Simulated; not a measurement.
Geometry relaxation of Ti3N3Cl (part 1 of 3)

System: Ti3N3Cl (slab, 7 atoms in the cell).
Method: DFT PBE, scalar-relativistic, plane waves, PAW, PAW set soft_1, no spin polarisation.

The structure derives from an entry of the Crystallography Open Database. The input holds or restrains some coordinates.

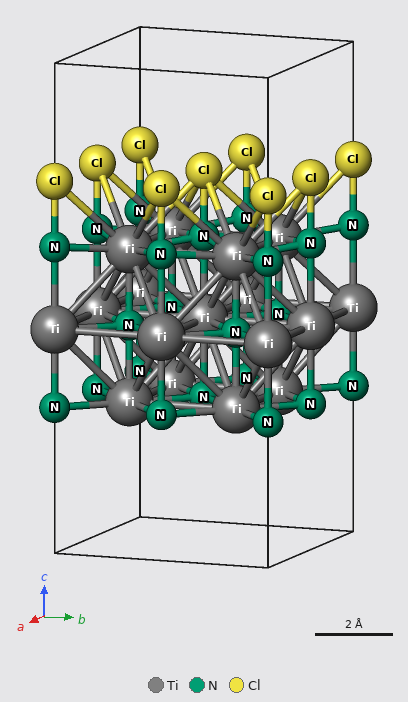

The structure as given in the input (ball-and-stick view of the 2 × 2 repeat of the cell, with the vacuum cut short, seen slightly off an axis). An atom can appear more than once, as a periodic image.

Input
```yaml
crystal:
  lattice:
    - [3.0028555065, 0.0, 0.0]
    - [0.0, 3.0028555065, 0.0]
    - [0.0, 0.0, 19.7584945265]
  atoms:
    - { symbol: Ti, position: [0.5, 0.5, 0.2024445736] }
    - { symbol: "N", position: [0.0, 0.0, 0.2024445736] }
    - { symbol: Ti, position: [0.0, 0.0, 0.3072496201] }
    - { symbol: "N", position: [0.5, 0.5, 0.3055678856] }
    - { symbol: Ti, position: [0.5, 0.5, 0.4076776418] }
    - { symbol: "N", position: [0.0, 0.0, 0.4179718508] }
    - { symbol: Cl, position: [0.0, 0.0, 0.5060352403] }
basis:
  ecutwfc: 420
kpoints:
  mp_grid: { grid: [9, 9, 1] }
hamiltonian:
  xc: pbe
  pseudopotentials: { kind: paw, paw: { folder: soft_1 } }
scf:
  occupations: { method: gaussian, width: 0.1 }
output:
  forces: true
  eigenvalues: true
relax:
  adjacent_minimum: "off"
  f_tol: 0.025
  max_steps: 16
  constraints: [{ sites: [0, 1, 2, 3, 4, 5] }, { sites: [6], fix: xy }]
efield:
  axis: 3
  dipole_correction: true
  ramp_width: 0.04
```

Hardware: 2 threads of Arm Neoverse V1, 24 GiB of memory available, shared host.

Run as:
```bash
dft run input.yaml --threads 2 --pin off --max-ram 6144MiB --backend cpu --events-out ev --progress --plain --runs-dir out
```

Log
```
Engine: dft, aarch64-unknown-linux-gnu
Pseudopotentials: kind: paw
Pseudopotential: Ti, paw, valence charge 12, recommended cutoff 420 eV (normal), [file]
Pseudopotential: N, paw, valence charge 5, recommended cutoff 420 eV (normal), [file]
Pseudopotential: Cl, paw, valence charge 7, recommended cutoff 420 eV (normal), [file]
Functional definition: PBE
  parameter kappa = 0.804
  parameter beta = 0.06672455060314922
  exchange = pbe_x(kappa = kappa, mu = beta*pi^2/3)
  correlation = pbe_c(beta = beta)
Crystal: 7 atoms, lattice volume = 178.165 Å³
Basis set: ecut = 420 eV, 3379 PW (Γ), exchange–correlation on 48×48×270 points (8 copies of the dense FFT grid, shifted against one another)
Bands: 36, of which v1, the nominal top of the filled ones, is band 29 counted from 1 (28 counted from 0)
Symmetry: 8 space group operations
Space group: P4mm (ITA 99), of the structure as read, at distance tolerance 5.6e-5 Å
k-points: 15 of 81
Non-local potential: Ti, projectors of the file, l = 0: 3, l = 1: 2, l = 2: 3, l = 3: 1
Non-local potential: N, projectors of the file, l = 0: 2, l = 1: 2, l = 2: 1
Non-local potential: Cl, projectors of the file, l = 0: 2, l = 1: 2, l = 2: 1
PAW form: soft (Blöchl's): semilocal exchange-correlation on the pseudo side does not see the compensation charge
PAW one-centre angular grid: Ti, 590 points (default); XC on 64 Gauss nodes
PAW one-centre angular grid: N, 110 points (default); XC on 64 Gauss nodes
PAW one-centre angular grid: Cl, 110 points (default); XC on 64 Gauss nodes
Initial density: superposition of atomic densities (neutral atoms: chi_scale 0, normalization atom)
Initial wavefunctions: pseudopotential atomic-orbital guess
Functional: x = pbe(κ = 0.804, μ = 0.2195149727645171), c = pbe(β = 0.06672455060314922)
SCF iter   1: F=—  HF=-9746.307258 eV  |F-HF|=—  |Δ(HF+E_count)|=         —  Δρ=1.15e-1  dr2=5.63e1  ethr=3.10e-3  p=-0.000 e·Å  D=-2.37e-7 V/Å  ΔV_dip=0.00 eV  dr2_dipole=3.78e0  V_vac-E_F(+/−)=7.46/7.46 eV  ⟨swp⟩=8.1  Hψ=2903  notcnv=0
efield: sawtooth ramp at fractional position 0.8342 (placed from the atoms, in the widest stretch of the axis that holds none; the zero of the levels goes with the place), width 0.0400; the density the first Hamiltonian is built on has a dipole p = -0.000 e·Å; the dipole correction subtracts the counter field D = -2.37e-7 V/Å, which shifts the + side's vacuum level by +0.00 eV against the − side's; the planar-averaged density in the ramp window peaks in size at 4.2e-7 e/Å³
preconditioner: auto → LDOS  [metal: Δε(μ)=0.033 eV  Ē_g=10.124 eV  σ=0.100 eV  W_gap=0.18  n_scr=34 (ndim 8)  ℏωp=16.2 eV  f_vac=0.517  D(μ)=4.79/eV (n_scr^D=32)  β→1.0]
SCF iter   2: F=—  HF=-9741.325615 eV  |F-HF|=—  |Δ(HF+E_count)|=    4.98e0  Δρ=9.59e-2  dr2=5.81e1  ethr=3.10e-3  p=-0.211 e·Å  D=-2.14e-1 V/Å  ΔV_dip=4.23 eV  dr2_dipole=2.73e1  V_vac-E_F(+/−)=3.50/-0.73 eV  ⟨swp⟩=9.9  Hψ=2427  notcnv=0  defer=28
SCF iter   3: F=—  HF=-9737.685512 eV  |F-HF|=—  |Δ(HF+E_count)|=    3.64e0  Δρ=3.28e-2  dr2=2.31e0  ethr=3.10e-3  p=-0.091 e·Å  D=-9.27e-2 V/Å  ΔV_dip=1.83 eV  dr2_dipole=7.94e-3  V_vac-E_F(+/−)=5.19/3.39 eV  ⟨swp⟩=6.9  Hψ=1731  notcnv=0  defer=31
SCF iter   4: F=—  HF=-9737.443489 eV  |F-HF|=—  |Δ(HF+E_count)|=   2.42e-1  Δρ=1.74e-2  dr2=1.29e0  ethr=3.10e-3  p=-0.033 e·Å  D=-3.32e-2 V/Å  ΔV_dip=0.66 eV  dr2_dipole=4.35e-3  V_vac-E_F(+/−)=4.77/4.11 eV  ⟨swp⟩=4.5  Hψ=1105  notcnv=0  defer=25
SCF iter   5: F=—  HF=-9737.272345 eV  |F-HF|=—  |Δ(HF+E_count)|=   1.71e-1  Δρ=5.38e-3  dr2=1.68e-1  ethr=2.22e-3  p=-0.049 e·Å  D=-4.93e-2 V/Å  ΔV_dip=0.97 eV  dr2_dipole=3.38e-3  V_vac-E_F(+/−)=4.53/3.56 eV  ⟨swp⟩=2.9  Hψ=993  notcnv=0  defer=23
SCF iter   6: F=—  HF=-9737.251570 eV  |F-HF|=—  |Δ(HF+E_count)|=   2.08e-2  Δρ=1.76e-3  dr2=1.40e-2  ethr=2.90e-4  p=-0.057 e·Å  D=-5.79e-2 V/Å  ΔV_dip=1.14 eV  dr2_dipole=1.09e-4  V_vac-E_F(+/−)=4.28/3.13 eV  ⟨swp⟩=2.4  Hψ=859  notcnv=0  defer=23
SCF iter   7: F=—  HF=-9737.251095 eV  |F-HF|=—  |Δ(HF+E_count)|=   4.75e-4  Δρ=1.11e-3  dr2=3.83e-3  ethr=2.41e-5  p=-0.068 e·Å  D=-6.87e-2 V/Å  ΔV_dip=1.36 eV  dr2_dipole=4.51e-4  V_vac-E_F(+/−)=4.21/2.85 eV  ⟨swp⟩=2.5  Hψ=862  notcnv=0  defer=23
SCF iter   8: F=—  HF=-9737.250790 eV  |F-HF|=—  |Δ(HF+E_count)|=   3.05e-4  Δρ=2.54e-4  dr2=1.63e-4  ethr=6.60e-6  p=-0.073 e·Å  D=-7.37e-2 V/Å  ΔV_dip=1.46 eV  dr2_dipole=1.73e-6  V_vac-E_F(+/−)=4.19/2.73 eV  ⟨swp⟩=2.4  Hψ=763  notcnv=0  defer=23
SCF iter   9: F=-9737.250806 eV  HF=-9737.250783 eV  |F-HF|=2.21e-5  |Δ(HF+E_count)|=   6.59e-6  Δρ=6.60e-5  dr2=1.03e-5  ethr=2.69e-8  p=-0.074 e·Å  D=-7.47e-2 V/Å  ΔV_dip=1.48 eV  dr2_dipole=1.17e-7  V_vac-E_F(+/−)=4.19/2.71 eV  ⟨swp⟩=17.2  Hψ=4006  notcnv=0
SCF 1 converged in 9 iterations: F = -9737.250806 eV  dr2 = 1.03e-5
  greatest PAW one-centre occupation: 0.999 electrons in one spin orbital (limit 2), on the Ti atom at site 0 (counted from 0), in its partial waves of l = 0
relax step   1: F+E_penalty+E_count = -9737.25080561 eV  Δ(F+E_penalty+E_count) = +0.000e0 eV  max|allowed force component| = 5.006e0 eV/Å  Δτ_max = 0.0000 Å  (9 SCF iters, dr2 threshold 1.56e-5 eV, accepted)
Initial density: handed on by an earlier stage of this run
Initial wavefunctions: those handed on with the density
iter 1 solved again at ethr=2.16e-3 eV; its pass at ethr=3.10e-3 eV (dr2=1.25e0 eV) is discarded
SCF iter   1: F=—  HF=-9737.735973 eV  |F-HF|=—  |Δ(HF+E_count)|=         —  Δρ=9.61e-3  dr2=1.37e0  ethr=2.16e-3  p=-0.074 e·Å  D=-7.47e-2 V/Å  ΔV_dip=1.48 eV  dr2_dipole=6.94e-1  V_vac-E_F(+/−)=4.30/2.82 eV  ⟨swp⟩=1.0  Hψ=1867  notcnv=0  defer=25
efield: sawtooth ramp at fractional position 0.8342 (handed on by an earlier solve), width 0.0400; the density the first Hamiltonian is built on has a dipole p = -0.074 e·Å; the dipole correction subtracts the counter field D = -7.47e-2 V/Å, which shifts the + side's vacuum level by +1.48 eV against the − side's; the planar-averaged density in the ramp window peaks in size at 3.3e-6 e/Å³
preconditioner: auto → LDOS  [metal: Δε(μ)=0.118 eV  Ē_g=8.584 eV  σ=0.100 eV  W_gap=0.49  n_scr=34 (ndim 8)  ℏωp=16.2 eV  f_vac=0.531  D(μ)=2.53/eV (n_scr^D=10)  β→1.0]
SCF iter   2: F=—  HF=-9737.786855 eV  |F-HF|=—  |Δ(HF+E_count)|=   5.09e-2  Δρ=1.24e-2  dr2=2.35e0  ethr=2.16e-3  p=-0.169 e·Å  D=-1.71e-1 V/Å  ΔV_dip=3.39 eV  dr2_dipole=1.34e0  V_vac-E_F(+/−)=5.82/2.43 eV  ⟨swp⟩=3.8  Hψ=981  notcnv=0  defer=23
SCF iter   3: F=—  HF=-9737.659213 eV  |F-HF|=—  |Δ(HF+E_count)|=   1.28e-1  Δρ=3.14e-3  dr2=1.18e-1  ethr=2.16e-3  p=-0.127 e·Å  D=-1.29e-1 V/Å  ΔV_dip=2.55 eV  dr2_dipole=6.60e-2  V_vac-E_F(+/−)=5.19/2.64 eV  ⟨swp⟩=2.3  Hψ=790  notcnv=0  defer=24
SCF iter   4: F=—  HF=-9737.648080 eV  |F-HF|=—  |Δ(HF+E_count)|=   1.11e-2  Δρ=5.42e-4  dr2=1.66e-3  ethr=2.04e-4  p=-0.112 e·Å  D=-1.13e-1 V/Å  ΔV_dip=2.24 eV  dr2_dipole=7.11e-4  V_vac-E_F(+/−)=4.92/2.68 eV  ⟨swp⟩=2.3  Hψ=809  notcnv=0  defer=25
SCF iter   5: F=—  HF=-9737.648321 eV  |F-HF|=—  |Δ(HF+E_count)|=   2.41e-4  Δρ=3.18e-4  dr2=3.33e-4  ethr=2.87e-6  p=-0.110 e·Å  D=-1.12e-1 V/Å  ΔV_dip=2.22 eV  dr2_dipole=1.56e-5  V_vac-E_F(+/−)=4.90/2.69 eV  ⟨swp⟩=2.7  Hψ=868  notcnv=0  defer=25
SCF iter   6: F=—  HF=-9737.648292 eV  |F-HF|=—  |Δ(HF+E_count)|=   2.82e-5  Δρ=1.52e-4  dr2=9.34e-5  ethr=1.72e-7  p=-0.110 e·Å  D=-1.12e-1 V/Å  ΔV_dip=2.22 eV  dr2_dipole=2.16e-5  V_vac-E_F(+/−)=4.91/2.69 eV  ⟨swp⟩=12.2  Hψ=3024  notcnv=0
SCF iter   7: F=-9737.648276 eV  HF=-9737.648286 eV  |F-HF|=1.02e-5  |Δ(HF+E_count)|=   6.64e-6  Δρ=4.34e-5  dr2=7.49e-6  ethr=1.61e-7  p=-0.110 e·Å  D=-1.12e-1 V/Å  ΔV_dip=2.21 eV  dr2_dipole=4.46e-6  V_vac-E_F(+/−)=4.91/2.70 eV  ⟨swp⟩=8.0  Hψ=2208  notcnv=0
SCF 2 converged in 7 iterations: F = -9737.648276 eV  dr2 = 7.49e-6
relax step   2: F+E_penalty+E_count = -9737.64827552 eV  Δ(F+E_penalty+E_count) = -3.975e-1 eV  max|allowed force component| = 3.867e0 eV/Å  Δτ_max = 0.0899 Å  (7 SCF iters, dr2 threshold 1.00e-4 eV, accepted)
SCF iter   1: F=—  HF=-9738.522117 eV  |F-HF|=—  |Δ(HF+E_count)|=         —  Δρ=1.76e-2  dr2=4.35e0  ethr=3.10e-3  p=-0.110 e·Å  D=-1.12e-1 V/Å  ΔV_dip=2.21 eV  dr2_dipole=2.12e0  V_vac-E_F(+/−)=5.01/2.79 eV  ⟨swp⟩=4.3  Hψ=1430  notcnv=0  defer=11
efield: sawtooth ramp at fractional position 0.8342 (handed on by an earlier solve), width 0.0400; the density the first Hamiltonian is built on has a dipole p = -0.110 e·Å; the dipole correction subtracts the counter field D = -1.12e-1 V/Å, which shifts the + side's vacuum level by +2.21 eV against the − side's; the planar-averaged density in the ramp window peaks in size at 8.2e-6 e/Å³
preconditioner: auto → LDOS  [metal: Δε(μ)=0.011 eV  Ē_g=8.304 eV  σ=0.100 eV  W_gap=0.06  n_scr=34 (ndim 8)  ℏωp=16.2 eV  f_vac=0.521  D(μ)=3.21/eV (n_scr^D=10)  β→1.0]
SCF iter   2: F=—  HF=-9739.123624 eV  |F-HF|=—  |Δ(HF+E_count)|=   6.02e-1  Δρ=4.56e-2  dr2=4.31e1  ethr=3.10e-3  p=-0.287 e·Å  D=-2.91e-1 V/Å  ΔV_dip=5.75 eV  dr2_dipole=2.30e1  V_vac-E_F(+/−)=7.80/2.05 eV  ⟨swp⟩=3.3  Hψ=905  notcnv=0  defer=21  recentre
SCF iter   3: F=—  HF=-9738.353578 eV  |F-HF|=—  |Δ(HF+E_count)|=   7.70e-1  Δρ=1.12e-2  dr2=2.21e0  ethr=3.10e-3  p=-0.136 e·Å  D=-1.38e-1 V/Å  ΔV_dip=2.72 eV  dr2_dipole=1.11e0  V_vac-E_F(+/−)=5.49/2.76 eV  ⟨swp⟩=2.7  Hψ=861  notcnv=0  defer=15
SCF iter   4: F=—  HF=-9738.238744 eV  |F-HF|=—  |Δ(HF+E_count)|=   1.15e-1  Δρ=3.95e-3  dr2=3.98e-1  ethr=3.10e-3  p=-0.161 e·Å  D=-1.64e-1 V/Å  ΔV_dip=3.23 eV  dr2_dipole=2.24e-1  V_vac-E_F(+/−)=5.95/2.72 eV  ⟨swp⟩=1.8  Hψ=713  notcnv=0  defer=17
SCF iter   5: F=—  HF=-9738.219778 eV  |F-HF|=—  |Δ(HF+E_count)|=   1.90e-2  Δρ=3.25e-3  dr2=1.99e-1  ethr=6.87e-4  p=-0.172 e·Å  D=-1.75e-1 V/Å  ΔV_dip=3.45 eV  dr2_dipole=1.02e-1  V_vac-E_F(+/−)=6.14/2.69 eV  ⟨swp⟩=1.8  Hψ=678  notcnv=0  defer=22
SCF iter   6: F=—  HF=-9738.211513 eV  |F-HF|=—  |Δ(HF+E_count)|=   8.27e-3  Δρ=1.68e-3  dr2=5.17e-2  ethr=3.43e-4  p=-0.176 e·Å  D=-1.79e-1 V/Å  ΔV_dip=3.53 eV  dr2_dipole=2.62e-2  V_vac-E_F(+/−)=6.18/2.65 eV  ⟨swp⟩=1.3  Hψ=519  notcnv=0  defer=22
SCF iter   7: F=—  HF=-9738.209278 eV  |F-HF|=—  |Δ(HF+E_count)|=   2.24e-3  Δρ=5.18e-4  dr2=5.38e-3  ethr=8.92e-5  p=-0.181 e·Å  D=-1.84e-1 V/Å  ΔV_dip=3.63 eV  dr2_dipole=2.69e-3  V_vac-E_F(+/−)=6.22/2.59 eV  ⟨swp⟩=1.7  Hψ=690  notcnv=0  defer=22
SCF iter   8: F=—  HF=-9738.209107 eV  |F-HF|=—  |Δ(HF+E_count)|=   1.71e-4  Δρ=1.33e-4  dr2=7.79e-5  ethr=9.27e-6  p=-0.179 e·Å  D=-1.81e-1 V/Å  ΔV_dip=3.59 eV  dr2_dipole=2.42e-5  V_vac-E_F(+/−)=6.18/2.59 eV  ⟨swp⟩=1.9  Hψ=628  notcnv=0  defer=20
SCF iter   9: F=—  HF=-9738.209129 eV  |F-HF|=—  |Δ(HF+E_count)|=   2.21e-5  Δρ=8.68e-5  dr2=1.01e-4  ethr=1.34e-7  p=-0.178 e·Å  D=-1.81e-1 V/Å  ΔV_dip=3.58 eV  dr2_dipole=5.46e-5  V_vac-E_F(+/−)=6.17/2.59 eV  ⟨swp⟩=13.9  Hψ=2746  notcnv=0
SCF iter  10: F=-9738.209122 eV  HF=-9738.209122 eV  |F-HF|=7.91e-7  |Δ(HF+E_count)|=   6.49e-6  Δρ=2.10e-5  dr2=9.81e-7  ethr=1.34e-7  p=-0.179 e·Å  D=-1.81e-1 V/Å  ΔV_dip=3.58 eV  dr2_dipole=2.11e-8  V_vac-E_F(+/−)=6.17/2.59 eV  ⟨swp⟩=5.3  Hψ=2233  notcnv=0
SCF 3 converged in 10 iterations: F = -9738.209122 eV  dr2 = 9.81e-7
  greatest PAW one-centre occupation: 0.999 electrons in one spin orbital (limit 2), on the Ti atom at site 4 (counted from 0), in its partial waves of l = 0
relax step   3: F+E_penalty+E_count = -9738.20912159 eV  Δ(F+E_penalty+E_count) = -5.608e-1 eV  max|allowed force component| = 1.863e0 eV/Å  Δτ_max = 0.2000 Å  (10 SCF iters, dr2 threshold 1.00e-4 eV, accepted)
```
